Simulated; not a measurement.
**S_O in SrO (Fm-3m), charge +1**

Wanted: the geometry of S_O at charge +1 in SrO (Fm-3m), and the states that it brings. We take a cell of 54 host atoms with 1 O taken out and 1 S put in.

Calculated with an electronic-structure code; plane-wave PAW DFT, r2SCAN; relaxation and single points of a defect supercell at fixed charge in a uniform background.

**1. Set-up**

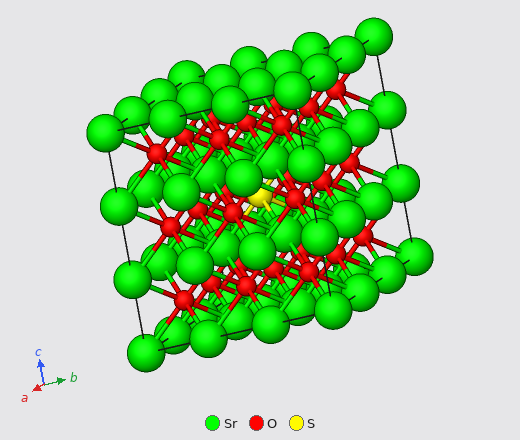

Start, viewed slightly off an axis; strontium green, oxygen red, sulfur yellow. Bonds to atoms that aren't drawn are left out. Some periodic images of atoms are drawn too.

The cell holds 54 atoms: 27 Sr, 26 O and 1 S. Its edges and angles: a = 10.947 Å, b = 10.947 Å, c = 10.947 Å, α = 60.0°, β = 60.0°, γ = 60.0°. It derives from SrO (space group Fm-3m). Nearest the centre at fractional (0.667, 0.667, 0.333): S52 at 0.00 Å, Sr27 at 2.58 Å, Sr33 at 2.58 Å, Sr31 at 2.58 Å, Sr43 at 2.58 Å, Sr45 at 2.58 Å, Sr49 at 2.58 Å, O46 at 3.65 Å. The cell carries charge +1.

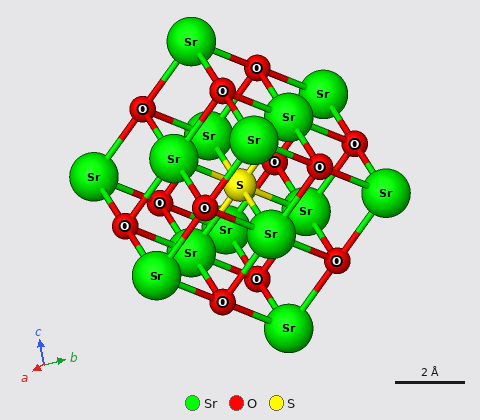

The atoms within 5 Å of the centre.

As a file:

```xyz
54
Lattice="0.0000 7.7404 7.7404 7.7404 0.0000 7.7404 7.7404 7.7404 0.0000" Properties=species:S:1:pos:R:3 pbc="T T T"
Sr    2.5801    2.5801    2.5801
O     0.0000    0.0000    0.0000
Sr    5.1603    5.1603    2.5801
O     2.5801    2.5801    0.0000
Sr    7.7404    7.7404    2.5801
O     5.1603    5.1603    0.0000
Sr    5.1603    2.5801    5.1603
O     2.5801    0.0000    2.5801
Sr    7.7404    5.1603    5.1603
O     5.1603    2.5801    2.5801
Sr   10.3205    7.7404    5.1603
O     7.7404    5.1603    2.5801
Sr    7.7404    2.5801    7.7404
O     5.1603    0.0000    5.1603
Sr   10.3205    5.1603    7.7404
O     7.7404    2.5801    5.1603
Sr   12.9007    7.7404    7.7404
O    10.3205    5.1603    5.1603
Sr    2.5801    5.1603    5.1603
O     0.0000    2.5801    2.5801
Sr    5.1603    7.7404    5.1603
O     2.5801    5.1603    2.5801
Sr    7.7404   10.3205    5.1603
O     5.1603    7.7404    2.5801
Sr    5.1603    5.1603    7.7404
O     2.5801    2.5801    5.1603
Sr    7.7404    7.7404    7.7404
O     5.1603    5.1603    5.1603
Sr   10.3205   10.3205    7.7404
O     7.7404    7.7404    5.1603
Sr    7.7404    5.1603   10.3205
O     5.1603    2.5801    7.7404
Sr   10.3205    7.7404   10.3205
O     7.7404    5.1603    7.7404
Sr   12.9007   10.3205   10.3205
O    10.3205    7.7404    7.7404
Sr    2.5801    7.7404    7.7404
O     0.0000    5.1603    5.1603
Sr    5.1603   10.3205    7.7404
O     2.5801    7.7404    5.1603
Sr    7.7404   12.9007    7.7404
O     5.1603   10.3205    5.1603
Sr    5.1603    7.7404   10.3205
O     2.5801    5.1603    7.7404
Sr    7.7404   10.3205   10.3205
O     5.1603    7.7404    7.7404
Sr   10.3205   12.9007   10.3205
O     7.7404   10.3205    7.7404
Sr    7.7404    7.7404   12.9007
O     5.1603    5.1603   10.3205
Sr   10.3205   10.3205   12.9007
S     7.7404    7.7404   10.3205
Sr   12.9007   12.9007   12.9007
O    10.3205   10.3205   10.3205
```

Known beforehand: the electronic dielectric constant, 3.86, and the static one, 21.43, computed on the host (DFPT, PBEsol, on the r2SCAN cell), and a cell off the functional's own equilibrium shifts the ionic part.

The cell's shortest repeat is 10.9 Å.

Spin is on, and the cell's moment is fixed at 1 μB.

**2. Relaxation, r2SCAN**

Each atom starts 0.05 Å or so off its site in a random direction: a symmetric start keeps its symmetry, and would miss off-centre moves and Jahn–Teller distortions. Forces are taken at one point at (¼, ¼, ¼). The cell holds 1 electron fewer than the neutral one, with a uniform background that keeps it neutral on the whole. The electron count is odd, so at least one spin is unpaired; this run locks the moment at 1 μB.

qp1_M1.relax/input.yaml reads:

```yaml
crystal:
  lattice:
    - [0.0, 2.58013597, 2.58013597]
    - [2.58013597, 0.0, 2.58013597]
    - [2.58013597, 2.58013597, 0.0]
  atoms:
    - { symbol: Sr, position: [0.5, 0.5, 0.5] }
    - { symbol: O, position: [0.0, 0.0, 0.0] }
  supercell: [3, 3, 3]
  defects: [{ substitution: { at: 51, symbol: S } }]
total_charge: 1
basis:
  ecutwfc: 500
  xc_grid: 2
hamiltonian:
  xc: r2scan
  pseudopotentials: { kind: paw, paw: { folder: soft_1 } }
kpoints:
  mp_grid: { grid: [1, 1, 1], shift: [0.25, 0.25, 0.25] }
magnetization:
  spin_polarized: true
  initial_magnetization: 1
  spin_locking: { lock_magnetization: hard }
scf:
  occupations: { method: fixed }
  max_iter: 100
output:
  forces: true
  charged_corrections: { epsilon: 3.86, static_epsilon: 21.43 }
relax:
  f_tol: 0.02
  max_steps: 80
  random_displacement: { amplitude: 0.05, seed: 6339 }
checkpoint:
  write: "../qp1_M1.relax.run"
  compress: false
  write_wavefunctions: true
  write_every: 100000
```

Launch:

```sh
$ dft run input.yaml --threads 4 --pin off --max-ram 15073MiB --backend cpu --events-out ev --progress --plain --runs-dir out
```

Numbers of over 12 decimals in the logs are rounded to 6 here.

What it wrote:

```text
[... repeated set-up lines and file paths are left out, and long positions are rounded to six places ...]
Warning: This run holds its total moment fixed (magnetization.spin_locking.lock_magnetization: hard) and mixes its density by anderson or broyden (scf.mixing.algorithm, typed or taken by auto). [...]
Engine: dft, aarch64-unknown-linux-gnu
Pseudopotentials: kind: paw
Pseudopotential: Sr, paw, valence charge 10, recommended cutoff 500 eV (meta_gga), soft_1/Sr.paw
Pseudopotential: O, paw, valence charge 6, recommended cutoff 500 eV (meta_gga), soft_1/O.paw
Pseudopotential: S, paw, valence charge 6, recommended cutoff 500 eV (meta_gga), soft_1/S.paw
Functional definition: r2SCAN
  parameter k0 = 0.174
  parameter k1 = 0.065
  parameter a1 = 4.9479
  exchange = r2scan_x(k0 = k0, k1 = k1, a1 = a1)
  correlation = r2scan_c
Crystal: 54 atoms, lattice volume = 927.516 Å³
Basis set: ecut = 500 eV, 23505 PW (Γ), exchange–correlation on 160×160×160 points (8 copies of the dense FFT grid, shifted against one another)
Bands: 270, of which v1, the nominal top of the filled ones, is band 216 counted from 1 (215 counted from 0)
Symmetry: 1 space group operations
k-points: 1
Non-local potential: Sr, projectors of the file, l = 0: 3, l = 1: 2, l = 2: 2
Non-local potential: O, projectors of the file, l = 0: 2, l = 1: 2, l = 2: 1
Non-local potential: S, projectors of the file, l = 0: 2, l = 1: 2, l = 2: 1
PAW form: soft (Blöchl's): semilocal exchange-correlation on the pseudo side does not see the compensation charge
PAW frozen core: Sr, regenerated for the run's functional (the file was generated under x = pbe(κ = 0.804, μ = 0.219515), c = pbe(β = 0.066725))
PAW frozen core: O, regenerated for the run's functional (the file was generated under x = pbe(κ = 0.804, μ = 0.219515), c = pbe(β = 0.066725))
PAW frozen core: S, regenerated for the run's functional (the file was generated under x = pbe(κ = 0.804, μ = 0.219515), c = pbe(β = 0.066725))
PAW one-centre angular grid: Sr, 302 points (default); XC on 160 Gauss nodes
PAW one-centre angular grid: O, 302 points (default); XC on 160 Gauss nodes
PAW one-centre angular grid: S, 302 points (default); XC on 160 Gauss nodes
Initial density: superposition of atomic densities (chi_scale 0.1, normalization cell, long waves kept (reshape's long-wave potential 0.15 eV rms))
Starting moments: Σ|m| = 1 μB on 54 of 54 sites
Initial wavefunctions: pseudopotential atomic-orbital guess
Functional: x = r2scan, c = r2scan; τ floored in thin density (d = 2e-4 eV/Å³)
SCF iter   1: F=—  HF=-111775.764855 eV  |F-HF|=—  |Δ(HF+E_count)|=         —  Δρ=3.87e-2 (↑3.66e-2 ↓3.87e-2)  dr2=4.69e1  dr2_τ=5.11e-1  dr2_m=5.35e-2  M=1.000 μB ∫|m|=1.063 μB  β_m=1.20  ethr=3.10e-3  ⟨swp⟩=11.0  Hψ=2652  notcnv=0  defer=102
preconditioner: auto → Resta (q_TF=auto, 2.401 Å⁻¹)  ε∞=3.2  [insulator: Δε(μ)=0.009 eV  Ē_g=16.047 eV  n_scr=180 (ndim 8)  ℏωp=23.7 eV  f_vac=0.000  ε∞_Penn≈3.2]
spin=Collinear: Resta preconditioning applied to the charge; magnetization (m = ρ↑ − ρ↓) channel mixes plain (no charge-response kernel on spin).
SCF iter   2: F=—  HF=-111772.200419 eV  |F-HF|=—  |Δ(HF+E_count)|=    3.56e0  Δρ=1.62e-2 (↑1.61e-2 ↓1.62e-2)  dr2=1.11e1  dr2_τ=1.73e-1  dr2_m=2.54e-3  M=1.000 μB ∫|m|=1.192 μB  β_m=1.20  ethr=3.10e-3  ⟨swp⟩=6.0  Hψ=1140  notcnv=0  defer=102  κ⁻¹=1.0e0(r=1)
SCF iter   3: F=—  HF=-111772.302442 eV  |F-HF|=—  |Δ(HF+E_count)|=   1.02e-1  Δρ=1.04e-2 (↑1.02e-2 ↓1.04e-2)  dr2=4.99e0  dr2_τ=3.60e-2  dr2_m=6.00e-3  M=1.000 μB ∫|m|=1.225 μB  β_m=1.20  ethr=2.58e-3  ⟨swp⟩=5.0  Hψ=601  notcnv=0  defer=102  κ⁻¹=4.1e-2(r=2)
SCF iter   4: F=—  HF=-111773.381112 eV  |F-HF|=—  |Δ(HF+E_count)|=    1.08e0  Δρ=5.20e-3 (↑3.99e-3 ↓5.20e-3)  dr2=7.14e-1  dr2_τ=1.08e-2  dr2_m=3.61e-2  M=1.000 μB ∫|m|=1.257 μB  β_m=1.20  ethr=1.16e-3  ⟨swp⟩=8.0  Hψ=831  notcnv=0  defer=102  κ⁻¹=1.5e-2(r=3)
SCF iter   5: F=—  HF=-111773.488287 eV  |F-HF|=—  |Δ(HF+E_count)|=   1.07e-1  Δρ=2.65e-3 (↑2.49e-3 ↓2.65e-3)  dr2=2.09e-1  dr2_τ=3.07e-3  dr2_m=1.68e-3  M=1.000 μB ∫|m|=1.248 μB  β_m=1.20  ethr=1.66e-4  ⟨swp⟩=6.0  Hψ=970  notcnv=0  defer=104  κ⁻¹=5.3e-3(r=4)
SCF iter   6: F=—  HF=-111773.521261 eV  |F-HF|=—  |Δ(HF+E_count)|=   3.30e-2  Δρ=2.80e-3 (↑1.51e-3 ↓2.80e-3)  dr2=1.38e-1  dr2_τ=2.38e-3  dr2_m=1.13e-2  M=1.000 μB ∫|m|=1.269 μB  β_m=1.20  ethr=4.85e-5  ⟨swp⟩=4.0  Hψ=522  notcnv=0  defer=105  κ⁻¹=1.4e-3(r=5)
SCF iter   7: F=—  HF=-111773.524028 eV  |F-HF|=—  |Δ(HF+E_count)|=   2.77e-3  Δρ=1.41e-3 (↑1.22e-3 ↓1.41e-3)  dr2=4.11e-2  dr2_τ=7.87e-4  dr2_m=1.24e-3  M=1.000 μB ∫|m|=1.252 μB  β_m=1.20  ethr=3.20e-5  ⟨swp⟩=4.0  Hψ=526  notcnv=0  defer=105  κ⁻¹=7.7e-4(r=6)
SCF iter   8: F=—  HF=-111773.535368 eV  |F-HF|=—  |Δ(HF+E_count)|=   1.13e-2  Δρ=8.64e-4 (↑4.33e-4 ↓8.64e-4)  dr2=1.05e-2  dr2_τ=2.24e-4  dr2_m=1.21e-3  M=1.000 μB ∫|m|=1.263 μB  β_m=1.20  ethr=9.53e-6  ⟨swp⟩=7.5  Hψ=708  notcnv=0  defer=105  κ⁻¹=2.0e-4(r=7)
SCF iter   9: F=—  HF=-111773.536692 eV  |F-HF|=—  |Δ(HF+E_count)|=   1.32e-3  Δρ=4.30e-4 (↑2.83e-4 ↓4.30e-4)  dr2=2.31e-3  dr2_τ=4.30e-5  dr2_m=1.39e-4  M=1.000 μB ∫|m|=1.261 μB  β_m=1.20  ethr=2.45e-6  ⟨swp⟩=2.0  Hψ=655  notcnv=0  defer=105  κ⁻¹=7.0e-5(r=8)
SCF iter  10: F=—  HF=-111773.539021 eV  |F-HF|=—  |Δ(HF+E_count)|=   2.33e-3  Δρ=3.65e-4 (↑2.20e-4 ↓3.65e-4)  dr2=1.39e-3  dr2_τ=1.70e-5  dr2_m=8.13e-5  M=1.000 μB ∫|m|=1.261 μB  β_m=1.20  ethr=5.36e-7  ⟨swp⟩=1.5  Hψ=708  notcnv=0  defer=105  κ⁻¹=1.0e-4(r=8)
SCF iter  11: F=—  HF=-111773.539326 eV  |F-HF|=—  |Δ(HF+E_count)|=   3.04e-4  Δρ=3.37e-4 (↑1.87e-4 ↓3.37e-4)  dr2=9.80e-4  dr2_τ=7.67e-6  dr2_m=5.72e-5  M=1.000 μB ∫|m|=1.260 μB  β_m=1.20  ethr=3.21e-7  ⟨swp⟩=2.5  Hψ=691  notcnv=0  defer=105  κ⁻¹=2.5e-5(r=8)
SCF iter  12: F=—  HF=-111773.539622 eV  |F-HF|=—  |Δ(HF+E_count)|=   2.96e-4  Δρ=3.30e-4 (↑1.75e-4 ↓3.30e-4)  dr2=8.78e-4  dr2_τ=4.78e-6  dr2_m=5.79e-5  M=1.000 μB ∫|m|=1.261 μB  β_m=1.20  ethr=2.27e-7  ⟨swp⟩=2.0  Hψ=709  notcnv=0  defer=105  κ⁻¹=5.0e-5(r=8)
SCF iter  13: F=—  HF=-111773.539736 eV  |F-HF|=—  |Δ(HF+E_count)|=   1.14e-4  Δρ=3.30e-4 (↑1.73e-4 ↓3.30e-4)  dr2=8.78e-4  dr2_τ=4.28e-6  dr2_m=5.71e-5  M=1.000 μB ∫|m|=1.261 μB  β_m=1.20  ethr=2.04e-7  ⟨swp⟩=1.0  Hψ=440  notcnv=0  defer=105  κ⁻¹=2.6e-5(r=8)
SCF iter  14: F=—  HF=-111773.539801 eV  |F-HF|=—  |Δ(HF+E_count)|=   6.53e-5  Δρ=3.29e-4 (↑1.73e-4 ↓3.29e-4)  dr2=8.69e-4  dr2_τ=3.98e-6  dr2_m=5.48e-5  M=1.000 μB ∫|m|=1.261 μB  β_m=1.20  ethr=2.04e-7  ⟨swp⟩=1.0  Hψ=440  notcnv=0  defer=105  κ⁻¹=5.3e-6(r=8)
[...]
iter 1 solved again at ethr=3.09e-12 eV; its pass at ethr=3.10e-3 eV (dr2=1.33e-8 eV) is discarded
SCF iter   1: F=—  HF=-111775.621813 eV  |F-HF|=—  |Δ(HF+E_count)|=         —  Δρ=1.05e-6 (↑4.59e-7 ↓1.05e-6)  dr2=1.30e-8  dr2_τ=2.48e-10  dr2_m=2.33e-9  M=1.000 μB ∫|m|=1.239 μB  β_m=1.20  ethr=3.09e-12  ⟨swp⟩=2.0  Hψ=1597  notcnv=0  defer=98
SCF iter   2: F=—  HF=-111775.621813 eV  |F-HF|=—  |Δ(HF+E_count)|=   2.63e-9  Δρ=1.25e-6 (↑3.94e-7 ↓1.25e-6)  dr2=2.04e-8  dr2_τ=1.14e-10  dr2_m=2.12e-9  M=1.000 μB ∫|m|=1.239 μB  β_m=1.20  ethr=3.03e-12  ⟨swp⟩=1.0  Hψ=1341  notcnv=0  κ⁻¹=1.0e0(r=1)
SCF iter   3: F=—  HF=-111775.621813 eV  |F-HF|=—  |Δ(HF+E_count)|=  7.71e-10  Δρ=1.23e-6 (↑3.78e-7 ↓1.23e-6)  dr2=1.91e-8  dr2_τ=1.34e-10  dr2_m=2.31e-9  M=1.000 μB ∫|m|=1.239 μB  β_m=1.20  ethr=3.03e-12  ⟨swp⟩=3.0  Hψ=901  notcnv=0  κ⁻¹=2.3e-2(r=2)
SCF iter   4: F=—  HF=-111775.621813 eV  |F-HF|=—  |Δ(HF+E_count)|=  5.09e-10  Δρ=1.14e-6 (↑3.76e-7 ↓1.14e-6)  dr2=1.68e-8  dr2_τ=1.16e-10  dr2_m=1.89e-9  M=1.000 μB ∫|m|=1.239 μB  β_m=1.20  ethr=3.03e-12  ⟨swp⟩=3.0  Hψ=903  notcnv=0  κ⁻¹=1.1e-2(r=3)
SCF iter   5: F=—  HF=-111775.621813 eV  |F-HF|=—  |Δ(HF+E_count)|=  9.60e-10  Δρ=7.28e-7 (↑2.95e-7 ↓7.28e-7)  dr2=8.08e-9  dr2_τ=1.09e-10  dr2_m=8.67e-10  M=1.000 μB ∫|m|=1.239 μB  β_m=1.20  ethr=3.03e-12  ⟨swp⟩=3.5  Hψ=1296  notcnv=0  κ⁻¹=2.6e-3(r=4)
SCF iter   6: F=-111775.621813 eV  HF=-111775.621813 eV  |F-HF|=1.15e-9  |Δ(HF+E_count)|=  3.20e-10  Δρ=3.40e-7 (↑2.21e-7 ↓3.40e-7)  dr2=2.50e-9  dr2_τ=2.61e-11  dr2_m=1.52e-10  M=1.000 μB ∫|m|=1.239 μB  ethr=1.87e-12  ⟨swp⟩=3.0  Hψ=1204  notcnv=0
SCF 6 converged in 6 iterations: F = -111775.621813 eV  dr2 = 2.50e-9
relax step   6: F+E_penalty+E_count = -111775.62181337 eV  Δ(F+E_penalty+E_count) = -6.941e-9 eV  max|allowed force component| = 1.807e-2 eV/Å  Δτ_max = 0.0000 Å  (6 SCF iters, accepted)
NSCF: frozen V_eff on 1 k-points
the band table was solved once a step of the walk had ended and its energy, with any forces and stress, was formed, with the checks that follow a solve (2930 applications of the Hamiltonian). They found nothing against the state; [...]
iter 1 solved again at ethr=1.00e-12 eV; its pass at ethr=3.10e-3 eV (dr2=2.82e-9 eV) is discarded
SCF iter   1: F=—  HF=-111775.621813 eV  |F-HF|=—  |Δ(HF+E_count)|=         —  Δρ=3.41e-7 (↑2.22e-7 ↓3.41e-7)  dr2=2.51e-9  dr2_τ=2.63e-11  dr2_m=1.52e-10  M=1.000 μB ∫|m|=1.239 μB  β_m=1.20  ethr=1.00e-12  ⟨swp⟩=2.0  Hψ=1927  notcnv=0
SCF iter   2: F=-111775.621813 eV  HF=-111775.621813 eV  |F-HF|=1.31e-10  |Δ(HF+E_count)|=  1.89e-10  Δρ=1.84e-7 (↑1.70e-7 ↓1.84e-7)  dr2=9.49e-10  dr2_τ=1.12e-11  dr2_m=2.60e-11  M=1.000 μB ∫|m|=1.239 μB  ethr=1.00e-12  ⟨swp⟩=3.0  Hψ=903  notcnv=0
SCF 7 converged in 2 iterations: F = -111775.621813 eV  dr2 = 9.49e-10
NSCF: frozen V_eff on 1 k-points
the band table was solved once a step of the walk had ended and its energy, with any forces and stress, was formed, with the checks that follow a solve (1926 applications of the Hamiltonian). They found nothing against the state; [...]
SCF converged after 2 iterations
Stability not checked: this state was not tested for a lower state beside it, because the mixer in use, unlike msr1, does not test its closes by its own steps (another_mixer; see scf.mixing.algorithm and scf.lower_state_search)
Magnetization: 1.0000 μB (216.0000 up, 215.0000 down)
Absolute magnetization: 1.2367 μB (∫|ρ↑−ρ↓|, with the PAW one-centre terms)
Spin contamination: 0.0020 ħ² per cell (⟨S²⟩ above its minimum at these occupations)
Per-site moments (μB) at R_I (Å): [(-0.000657505, 1.053065), (0.053507, 1.003869), (-0.000655854, 1.053216), [... 51 left out ...]
Free energy (F): -111775.621813 eV
Harris-Foulkes:  -111775.621813 eV  (|F-HF|=1.31e-10)
Internal energy: -111775.621813 eV  (E = F + TS)
E sigma→0 (E₀):  -111775.621813 eV
Fermi energy:    7.590755 (↑ 7.550399, ↓ 7.590755) eV
--- Per-component energies (eV) ---
  E_band       = -1868.425090
  E_kinetic    = 10888.276256
  E_local      = -23738.903757  (includes V_loc(G=0)·N_el)
  E_nonlocal   = 7657.665680
  E_hartree    = 6334.861832
  E_xc         = -6436.116474
  E_vxc        = -7425.912707  (∫ρ·V_xc dr)
  E_paw        = -78112.709068  (= ΣΔE_a)
  E_vpaw       = -2343.012017  (= ΣTr[D̂ρ^β])
  E_aug_tail   = 0.007228  (compensation charges beyond the density's cutoff)
  E_vtau       = 423.730848  (kinetic-family band-sum trace: ∫τ·v_τ [+ j·A + Jᵃ·Aᵃ] dr)
  E_ewald      = -28363.820297
  E_core_change = -4.883213  (= ΣΔE_core)
  E_smearing   = -0.000000  (= −TS)
  E_closure    = -0.000000  (closes the sum)
  E_deformation_potential = 18.724792  (in the stress; not in F)
  Σ components = -111775.621813   (vs F -111775.621813, Δ=0.00e0)
--- Forces (eV/Å), atoms counted from 1 ---
  atom   1  Sr     0.01141764     0.00235211    -0.01172481
  atom   2  O     -0.01298432    -0.00061133     0.00671358
  [... 24 atoms left out ...]
  atom  27  Sr    -0.01083863    -0.00473303     0.01084212
  [... 3 atoms left out ...]
  atom  31  Sr    -0.00028509     0.00657885    -0.00198300
  [... 1 atom left out ...]
  atom  33  Sr    -0.01007125     0.00166358     0.00423120
  [... 2 atoms left out ...]
  atom  36  O      0.00425889     0.00680597    -0.00021964
  [... 6 atoms left out ...]
  atom  43  Sr     0.00197491    -0.00109757    -0.01017136
  [... 1 atom left out ...]
  atom  45  Sr     0.00096518    -0.00392355     0.00168048
  [... 2 atoms left out ...]
  atom  48  O      0.00048406     0.00772375    -0.00808779
  atom  49  Sr     0.01040249     0.00331977    -0.00169119
  [... 2 atoms left out ...]
  atom  52  S      0.00089046    -0.00077735    -0.00135202
  [... 1 atom left out ...]
  atom  54  O      0.00264633     0.00094344    -0.00277185
  max |Σ_I F_I| component: 4.09e-3 eV/Å
--- Charged-cell corrections in eV (Makov–Payne, q = +1.000 e, ε = 21.430) ---
  F (periodic)     = -111775.621813  (uncorrected; the corrections below are reported, never added to it)
  E_corr1          = +0.099502  (monopole, q²α_M/2εL)
  F Makov-Payne    = -111775.522311  (F + E_corr1; no measured alignment; for a localised charge, not one spread in a band: unchecked)
  no potential alignment in this run, which stands beside a crystal: run the host's input off dft write-host-input, and read the two finished runs by dft place-levels (neither reads a slab, a wire or a sheet, whose cell leaves a vacuum)
--- Band table (eV) ---
  k-point 0 ↑: bands = ["-25.7027", "-25.6525", "-25.6285", "-25.6248", [... 262 left out ...] "15.6649", "15.6716", "15.6837", "15.9783"]
  k-point 0 ↓: bands = ["-25.7033", "-25.6532", "-25.6292", "-25.6254", [... 262 left out ...] "15.6754", "15.6774", "15.6939", "15.9923"]
--- Relaxed structure (6 steps of the walk, 5 accepted, 0 SCFs on fresh bases) ---
  F+E_penalty+E_count = -111775.62181337 eV   max|allowed force component| = 1.807e-2 eV/Å
  atoms:
    - { symbol: Sr, position: [0.166930, 0.166400, 0.167841] }
    - { symbol: O, position: [0.002334, 0.002088, -0.002169] }
    [... 24 atoms left out ...]
    - { symbol: Sr, position: [0.488579, 0.487489, 0.511398] }
    [... 3 atoms left out ...]
    - { symbol: Sr, position: [0.487774, 0.844992, 0.155619] }
    [... 1 atom left out ...]
    - { symbol: Sr, position: [0.488756, 0.845998, 0.511428] }
    [... 2 atoms left out ...]
    - { symbol: O, position: [0.331534, 0.666569, 0.668679] }
    [... 6 atoms left out ...]
    - { symbol: Sr, position: [0.844408, 0.487239, 0.156174] }
    [... 1 atom left out ...]
    - { symbol: Sr, position: [0.845452, 0.488132, 0.511923] }
    [... 2 atoms left out ...]
    - { symbol: O, position: [0.666536, 0.330909, 0.669308] }
    - { symbol: Sr, position: [0.844556, 0.845467, 0.156310] }
    [... 2 atoms left out ...]
    - { symbol: S, position: [0.666506, 0.666540, 0.333887] }
    [... 1 atom left out ...]
    - { symbol: O, position: [0.666509, 0.666788, 0.669397] }
```

Elapsed: 9.3 min, on 4 threads of Arm Neoverse V1, shared host; peak memory 3.8 GiB.

(Continued in part 2 of 2.)

[Logs are printed without paths, hosts, clocks, repeated set-up lines and the standing remarks that a program may print on its own settings, such as how far it seeks lower states.]

[Hosts, paths, dates, database ids (printed as entryN), source tags and the programs' standing remarks are cut or masked in the printed files.]

[A defect's name tells the site on which it was built; relaxed atoms can leave that site.]

[For some hosts the program warned that the k-mesh of the response run may be too coarse for force constants and the static dielectric constant; such warnings are not shown here.]
